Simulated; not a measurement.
# ZnBr₂: crystal structure

ZnBr₂ (space group C2/m, No. 12), a = 6.436 Å, b = 3.718 Å, c = 6.888 Å and β = 107.9°. Cell and atoms were relaxed with PBEsol.

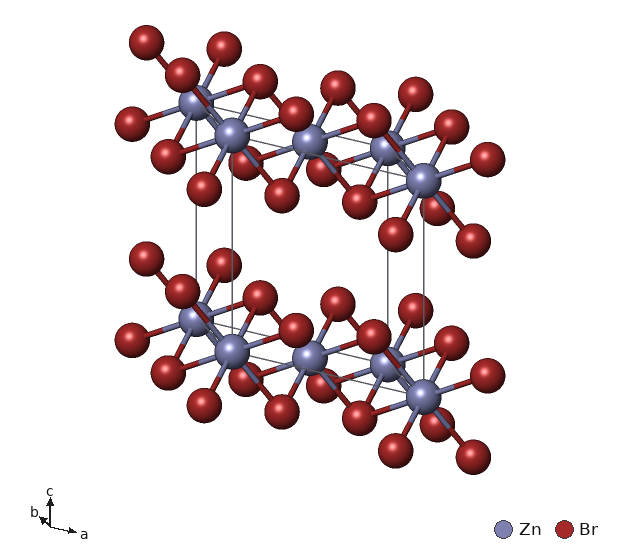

The frame is the conventional cell. Atoms beyond the cell are drawn where they complete the neighbours of those inside.

## Read from the plot

1. How many Br atoms surround each Zn, and how are they arranged?
2. And seen from Br: to which atoms is it bound?
3. Which formula do these two numbers give?

## Answers

1. Six Br, at the corners of an octahedron, 2.60 Å away.
2. To three Zn.
3. Each Zn has 6 bonds to Br and each Br has 3 to Zn, so there are 6/3 = 2 Br for each Zn: ZnBr₂.

The run says nothing on whether this crystal structure is the stable one.

Measured cost: 5.8 s on 2 threads of Arm Neoverse V2, shared host (cell relaxation, PBEsol, ZnBr2, 3 atoms, k-mesh 8×8×4, cutoff 420 eV).
